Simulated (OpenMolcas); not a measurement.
## Cu³⁺: multiconfigurational calculation

- system: Cu³⁺, among 4 point charges of −2 e at 1.77 Å, tetrahedron (Td), whose field is part of the energies.
- method: state-averaged CASSCF, active space 8 electrons in the shell 3d, basis ANO-RCC-VDZP, DKH2 scalar Hamiltonian, spin-orbit coupling by RASSI with atomic mean-field integrals (OpenMolcas)

The input:
```
&GATEWAY
Coord
1

Cu 0.0 0.0 0.0
Basis=ANO-RCC-VDZP
Group=NoSym
NoMove
AngMom=0.0 0.0 0.0
AMFI
XField
4 Angstrom 0
1.021910 1.021910 1.021910 -2.000000
1.021910 -1.021910 -1.021910 -2.000000
-1.021910 1.021910 -1.021910 -2.000000
-1.021910 -1.021910 1.021910 -2.000000
&SEWARD
&RASSCF
FileOrb=start.orb
Symmetry=1
Spin=3
nActEl=8 0 0
Inactive=9
Ras2=5
CIRoot=10 10 1
SDav=10
CIMx=300
Iter=120 100
PrWF=0.3
OrbListing=Nothing
MaxOrb=0
>>> COPY $Project.JobIph JOB001
&RASSCF
FileOrb=start.orb
Symmetry=1
Spin=1
nActEl=8 0 0
Inactive=9
Ras2=5
CIRoot=15 15 1
SDav=15
CIMx=300
Iter=120 100
PrWF=0.3
OrbListing=Nothing
MaxOrb=0
>>> COPY $Project.JobIph JOB002
&RASSI
NrOfJobIphs=2 10 15
1 2 3 4 5 6 7 8 9 10
1 2 3 4 5 6 7 8 9 10 11 12 13 14 15
IphNames
JOB001
JOB002
EJob
SpinOrbit
DIPRint=1.0
SOCoupling=1000.0
Subsets=2
Property=9
'ANGMOM' 1 'ANGMOM' 2 'ANGMOM' 3 'MLTPL  1' 1 'MLTPL  1' 2 'MLTPL  1' 3
'AMFI' 1 'AMFI' 2 'AMFI' 3
SOProperty=3
'ANGMOM' 1 'ANGMOM' 2 'ANGMOM' 3
```

The file start.orb holds starting orbitals from an earlier step. A driver script formed the levels outside the program, from RASSI's spin-orbit matrix and the active-space energies, averaged over the components of each term or state.

Command:
```bash
OMP_NUM_THREADS=1 MOLCAS_MEM=1689 MOLCAS_PROJECT=a pymolcas a.inp > a.log  # once for each step of the input, in one work folder
```

Log (extracts):
```
--- SEWARD ---
Basis set label: CU.ANO-RCC...5S4P2D1F.

      Electronic valence basis set:
      ------------------
      Associated Effective Charge  29.000000 au
      Associated Actual Charge     29.000000 au
      Nuclear Model: Point charge

      Shell  nPrim  nBasis  Cartesian Spherical Contaminant
         s      21       5        X
         p      15       4        X
         d      10       2                 X
         f       6       1                 X
                  Relativistic Douglas-Kroll-Hess integrals:
                    - DKH order of Hamiltonian: 2
                    - DKH order of Properties : 0
                  Atomic mean-field integrals
--- RASSCF ---
Wave function specifications:
      -----------------------------

      Number of closed shell electrons          18
      Number of electrons in active shells       8
      Max number of holes in RAS1 space          0
      Max nr of electrons in RAS3 space          0
      Number of inactive orbitals                9
      Number of active orbitals                  5
      Number of secondary orbitals              20
      Spin quantum number                      1.0
      State symmetry                             1
Orbital specifications:
      -----------------------

      Symmetry species                           1
                                                 a
      Frozen orbitals                            0
      Inactive orbitals                          9
      Active orbitals                            5
      RAS1 orbitals                              0
      RAS2 orbitals                              5
      RAS3 orbitals                              0
      Secondary orbitals                        20
      Deleted orbitals                           0
      Number of basis functions                 34
      Number of CSFs                            10
      Number of root(s) required                10
      Iter CI   SX   CI       RASSCF       Energy    max ROT     max BLB   max BLB  Level Ln srch  Step   QN
          iter iter root      energy       change     param      element    value   shift minimum  type update
 Nr of preliminary CI iterations:   1
      Total energies have been shifted. Add                -1000.00 au
        1   1    7    0  -657.65437527    0.00E+00  -1.47E-01*  10  23 1  7.49E-01*  0.00   0.00    SX    NO
        2   1    7    0  -657.95862039   -3.04E-01* -8.12E-02    7  20 1  4.82E-01*  0.03   0.00    SX    NO
        3   1    7    0  -658.00694246   -4.83E-02* -6.58E-02    9  22 1 -2.87E-01*  0.00   0.00    SX    NO
        4   1    7    0  -658.03252364   -2.56E-02* -5.25E-02    8  21 1  2.34E-01*  0.00   0.00    SX    NO
        5   1    7    0  -658.04305782   -1.05E-02*  2.15E-02    9  22 1 -1.90E-01*  0.00   0.55    LS   YES
        6   1    6    0  -658.06897187   -2.59E-02* -2.77E-03   10  23 1  1.80E-02*  0.00   1.11    QN   YES
        7   1    5    0  -658.06924396   -2.72E-04* -8.67E-05    9  22 1  1.23E-03*  0.00   0.96    QN   YES
        8   1    4    0  -658.06924461   -6.49E-07*  1.50E-05    9  22 1  8.36E-05   0.00   1.05    QN   YES
        9   1    4    0  -658.06924461   -7.00E-09   3.20E-06   11  20 1 -9.87E-06   0.00   1.14    QN   YES
      Convergence after  9 iterations
       10   1    4    0  -658.06924461   -1.75E-10   3.20E-06    8  21 1 -1.67E-06   0.00   1.14    QN   YES
      Natural orbitals and occupation numbers for root  1
      sym 1:   1.931468   1.068532   2.000000   1.068532   1.931468
      Natural orbitals and occupation numbers for root  2
      sym 1:   1.876766   1.123234   2.000000   1.123234   1.876766
      Natural orbitals and occupation numbers for root  3
      sym 1:   2.000000   1.953236   1.046764   1.046764   1.953236
::    RASSCF root number  1 Total energy:  -1658.10418177
::    RASSCF root number  2 Total energy:  -1658.10418177
::    RASSCF root number  3 Total energy:  -1658.10418177
::    RASSCF root number  4 Total energy:  -1658.09759696
::    RASSCF root number  5 Total energy:  -1658.09759696
::    RASSCF root number  6 Total energy:  -1658.09759696
::    RASSCF root number  7 Total energy:  -1658.08946906
::    RASSCF root number  8 Total energy:  -1657.99921363
::    RASSCF root number  9 Total energy:  -1657.99921363
::    RASSCF root number 10 Total energy:  -1657.99921363
--- RASSCF ---
Wave function specifications:
      -----------------------------

      Number of closed shell electrons          18
      Number of electrons in active shells       8
      Max number of holes in RAS1 space          0
      Max nr of electrons in RAS3 space          0
      Number of inactive orbitals                9
      Number of active orbitals                  5
      Number of secondary orbitals              20
      Spin quantum number                      0.0
      State symmetry                             1
Orbital specifications:
      -----------------------

      Symmetry species                           1
                                                 a
      Frozen orbitals                            0
      Inactive orbitals                          9
      Active orbitals                            5
      RAS1 orbitals                              0
      RAS2 orbitals                              5
      RAS3 orbitals                              0
      Secondary orbitals                        20
      Deleted orbitals                           0
      Number of basis functions                 34
      Number of CSFs                            15
      Number of root(s) required                15
      Iter CI   SX   CI       RASSCF       Energy    max ROT     max BLB   max BLB  Level Ln srch  Step   QN
          iter iter root      energy       change     param      element    value   shift minimum  type update
 Nr of preliminary CI iterations:   1
      Total energies have been shifted. Add                -1000.00 au
        1   1    5    0  -657.97282556    0.00E+00   3.33E-03   13  26 1 -1.27E-02*  0.00   0.00    SX    NO
        2   1    6    0  -657.97290300   -7.74E-05* -2.13E-03    9  20 1 -1.13E-02*  0.00   0.00    SX    NO
        3   1    6    0  -657.97292151   -1.85E-05* -1.95E-03    9  20 1  8.14E-03*  0.00   0.00    SX    NO
        4   1    6    0  -657.97293426   -1.28E-05* -1.67E-03    9  20 1 -7.27E-03*  0.00   0.00    SX    NO
        5   1    6    0  -657.97294389   -9.63E-06* -7.71E-04    9  20 1  6.25E-03*  0.00   0.54    LS   YES
        6   1    4    0  -657.97297207   -2.82E-05* -4.31E-06   13  26 1 -2.59E-05   0.00   1.00    QN   YES
        7   1    3    0  -657.97297207   -5.61E-10   4.08E-07    9  20 1 -2.48E-06   0.00   1.05    QN   YES
      Convergence after  7 iterations
        8   1    3    0  -657.97297207   -3.64E-12   4.08E-07    9  20 1 -3.40E-07   0.00   1.05    QN   YES
      Natural orbitals and occupation numbers for root  1
      sym 1:   1.998856   1.606867   1.412965   1.467584   1.513728
      Natural orbitals and occupation numbers for root  2
      sym 1:   1.452126   1.551908   1.523745   1.472269   1.999951
      Natural orbitals and occupation numbers for root  3
      sym 1:   1.443648   1.437924   1.999988   1.554364   1.564077
::    RASSCF root number  1 Total energy:  -1658.01857330
::    RASSCF root number  2 Total energy:  -1658.01857330
::    RASSCF root number  3 Total energy:  -1658.01857330
::    RASSCF root number  4 Total energy:  -1658.01530434
::    RASSCF root number  5 Total energy:  -1658.01530434
::    RASSCF root number  6 Total energy:  -1657.97249947
::    RASSCF root number  7 Total energy:  -1657.97249947
::    RASSCF root number  8 Total energy:  -1657.97249947
::    RASSCF root number  9 Total energy:  -1657.96865564
::    RASSCF root number 10 Total energy:  -1657.96865564
::    RASSCF root number 11 Total energy:  -1657.96865564
::    RASSCF root number 12 Total energy:  -1657.96848026
::    RASSCF root number 13 Total energy:  -1657.96848026
::    RASSCF root number 14 Total energy:  -1657.96735397
::    RASSCF root number 15 Total energy:  -1657.78047269
--- RASSI ---
SPIN-FREE ENERGIES:
  (Shifted by EMIN (a.u.) =      -1658.1041817733)

 SF State       Relative EMIN(au)   Rel lowest level(eV)    D:o, cm**(-1)      L_eff

     1             0.0000000000        0.0000000000              0.0000         3.0
     2             0.0000000000        0.0000000000              0.0000         3.0
     3             0.0000000000        0.0000000000              0.0000         3.0
     4             0.0065848179        0.1791820240           1445.2005         3.0
     5             0.0065848179        0.1791820240           1445.2005         3.0
     6             0.0065848179        0.1791820240           1445.2005         3.0
     7             0.0147127128        0.4003533097           3229.0672         3.0
    11             0.0856084759        2.3295253042          18788.8887         2.0
    12             0.0856084759        2.3295253042          18788.8887         2.0
    13             0.0856084759        2.3295253042          18788.8887         2.0
    14             0.0888774285        2.4184780343          19506.3408         2.1
    15             0.0888774285        2.4184780343          19506.3408         2.1
    10             0.1049681456        2.8563287546          23037.8451         1.0
     8             0.1049681456        2.8563287546          23037.8451         1.0
     9             0.1049681456        2.8563287546          23037.8451         1.0
    16             0.1316823078        3.5832581390          28900.9260         4.0
    17             0.1316823078        3.5832581390          28900.9260         4.0
    18             0.1316823078        3.5832581390          28900.9260         4.0
    19             0.1355261332        3.6878539559          29744.5481         4.0
    20             0.1355261332        3.6878539559          29744.5481         4.0
    21             0.1355261332        3.6878539559          29744.5481         4.0
    22             0.1357015142        3.6926263163          29783.0398         4.0
    23             0.1357015142        3.6926263163          29783.0398         4.0
    24             0.1368278006        3.7232741322          30030.2311         4.0
    25             0.3237090826        8.8085728776          71045.9316         0.0
     Dipole printing threshold changed to   1.00000000E+00

++ Dipole transition strengths (spin-free states):
   -----------------------------------------------
     for osc. strength at least  1.00000000E+00

  ( Max oscillator strength is only    5.8778924946546914E-007 )
--
Eigenvalues of complex Hamiltonian:
   -----------------------------------
  (Shifted by EMIN (a.u.) =      -1658.1041817733)

 SO State       Relative EMIN(au)   Rel lowest level(eV)    D:o, cm**(-1)     J-value

     1            -0.0065856284        0.0000000000              0.0000         3.2
     2            -0.0050174214        0.0426730855            344.1816         2.5
     3            -0.0050174214        0.0426730855            344.1816         3.5
     4            -0.0050174214        0.0426730855            344.1816         3.3
     5            -0.0030919438        0.0950680002            766.7751         3.3
     6            -0.0030919438        0.0950680002            766.7751         2.9
     7            -0.0001780078        0.1743602384           1406.3102         3.0
     8            -0.0001780078        0.1743602384           1406.3102         2.9
     9            -0.0001780078        0.1743602384           1406.3102         2.8
    10             0.0069478523        0.3682647695           2970.2557         2.4
    11             0.0069478523        0.3682647695           2970.2557         2.5
    12             0.0069478523        0.3682647695           2970.2557         2.4
    13             0.0071618311        0.3740874306           3017.2186         2.2
    14             0.0071618311        0.3740874306           3017.2186         2.2
    15             0.0071618311        0.3740874306           3017.2186         2.9
    16             0.0087449358        0.4171659028           3364.6699         2.4
    17             0.0111555561        0.4827622224           3893.7399         1.3
    18             0.0111555561        0.4827622224           3893.7399         2.0
    19             0.0180437328        0.6701990607           5405.5200         2.0
    20             0.0180437328        0.6701990607           5405.5200         1.6
    21             0.0180437328        0.6701990607           5405.5200         2.0
    22             0.0842692073        2.4722860271          19940.3316         1.1
    23             0.0842692073        2.4722860271          19940.3316         1.8
    24             0.0842692073        2.4722860271          19940.3316         1.8
    25             0.0869076605        2.5440819953          20519.4051         1.3
    26             0.0869076605        2.5440819953          20519.4051         1.8
    27             0.1047989102        3.0309277011          24446.0805         1.8
    28             0.1047989102        3.0309277011          24446.0805         1.1
    29             0.1047989102        3.0309277011          24446.0805         1.8
    30             0.1052876958        3.0442282347          24553.3566         1.8
    31             0.1052876958        3.0442282347          24553.3566         1.3
    32             0.1071155656        3.0939671059          24954.5276         0.6
    33             0.1071155656        3.0939671059          24954.5276         0.9
    34             0.1071155656        3.0939671059          24954.5276         0.7
    35             0.1087469252        3.1383586617          25312.5697         0.0
    36             0.1318348831        3.7666140010          30379.7907         3.5
    37             0.1318348831        3.7666140010          30379.7907         3.0
    38             0.1318348831        3.7666140010          30379.7907         3.0
    39             0.1356590036        3.8706736212          31219.0882         3.8
    40             0.1356590036        3.8706736212          31219.0882         3.1
    41             0.1356590036        3.8706736212          31219.0882         2.6
Weights of the five most important spin-orbit-free states for each spin-orbit state.

 SO State  Total energy (au)           Spin-free states, spin, and weights
 -------------------------------------------------------------------------------------------------------
    1        -0.006586       2 1.0  0.3330    1 1.0  0.3330    3 1.0  0.3330   24 0.0  0.0009   10 1.0  0.0000
    2        -0.005017       3 1.0  0.4278    2 1.0  0.4206    4 1.0  0.0526    6 1.0  0.0501    5 1.0  0.0373
    3        -0.005017       1 1.0  0.4274    3 1.0  0.2504    2 1.0  0.1812    5 1.0  0.0578    6 1.0  0.0443
    4        -0.005017       1 1.0  0.4210    2 1.0  0.2572    3 1.0  0.1808    4 1.0  0.0496    6 1.0  0.0456
    5        -0.003092       3 1.0  0.2801    5 1.0  0.2244    4 1.0  0.1854    2 1.0  0.1618    1 1.0  0.1407
    6        -0.003092       6 1.0  0.2711    1 1.0  0.2477    2 1.0  0.2266    3 1.0  0.1082    4 1.0  0.0920
    7        -0.000178       3 1.0  0.2830    2 1.0  0.2201    6 1.0  0.1656    4 1.0  0.1075    5 1.0  0.0897
    8        -0.000178       1 1.0  0.2529    3 1.0  0.2478    6 1.0  0.1770    5 1.0  0.1008    4 1.0  0.0850
    9        -0.000178       2 1.0  0.2806    1 1.0  0.2503    5 1.0  0.1723    4 1.0  0.1703    7 1.0  0.0640
   10         0.006948       7 1.0  0.2157    3 1.0  0.2025    1 1.0  0.2005    6 1.0  0.1853    5 1.0  0.1635
   11         0.006948       7 1.0  0.2157    2 1.0  0.2048    6 1.0  0.1841    4 1.0  0.1638    3 1.0  0.1455
   12         0.006948       7 1.0  0.2157    2 1.0  0.1982    4 1.0  0.1850    5 1.0  0.1843    1 1.0  0.1498
```

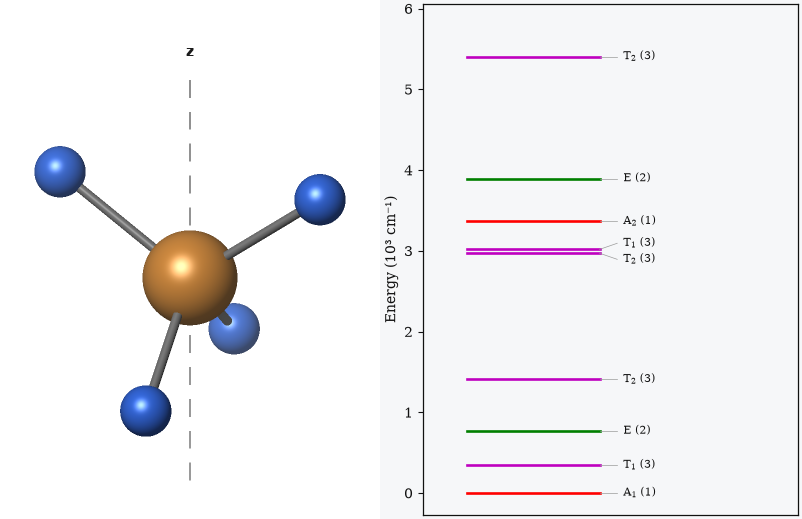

*Cu³⁺ (3d⁸) among 4 point charges of −2 e at 1.77 Å, arranged as: tetrahedron (Td), with its levels. Labels give the representation in O, Td, D4 or D3 as the site allows (double group for half-integer spin) where it could be assigned and, in brackets, the degeneracy; spin-free states, where drawn, share the zero of the spin-orbit levels.*

The ground level is A₁, non-degenerate, 100 % from states of spin multiplicity 3. The next level lies at 344 cm⁻¹ (T₁).

Results in brief:

```
                                 quantity                                                                 value
                                  outcome                                                             converged
      energy of the lowest spin-free term                                                   −1658.10418 hartree
    energy of the lowest spin-orbit level                                                   −1658.11077 hartree
largest spread among components of a term                                                              0.0 cm⁻¹
                                 hardware  1 thread of Arm Neoverse V2, 24 GiB of memory available, shared host
                                wall time                                                                 4.3 s
```

Remarks:

Without dynamic correlation the splittings between terms come out too large, often by 20 to 50 %. Limits: point charges lack covalency, field too small at true ligand charges.
